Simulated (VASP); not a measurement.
# Band structure of PbF₂, by element

Fluorocronite (PbF₂) in the cubic space group Fm3̄m; a = 5.993 Å. A PBE calculation by VASP (7 × 7 × 7 k-points). The size of the dots shows how much of each state lies on each element, as shares of the weight projected on atoms.

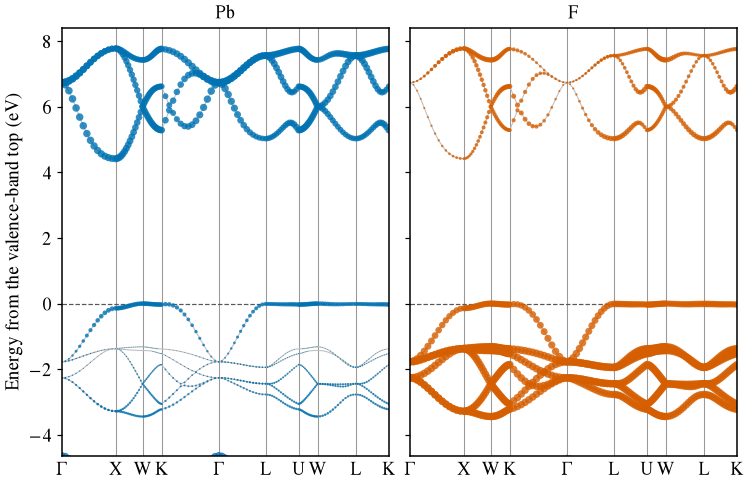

At the valence-band top, at W, 65 % of the weight lies on F and 35 % on Pb. At the conduction-band bottom, at X, 86 % of the weight lies on Pb and 14 % on F. Along this path the valence-band top lies at W and the conduction-band bottom at X. The gap between them is 4.42 eV and indirect; the smallest vertical gap is 4.56 eV, at X. Another maximum, at L, lies only 10 meV lower. PBE as a rule gives too small a gap, so the measured one is probably larger. No spin–orbit coupling is included, which for Pb changes the bands noticeably.

Measured cost: 2.4 min on 2 MPI ranks of AMD EPYC 7R43 (Zen 3), shared host (VASP, SCF and bands, PBE, PbF2, 3 atoms, k-mesh 7×7×7, cutoff 520 eV).
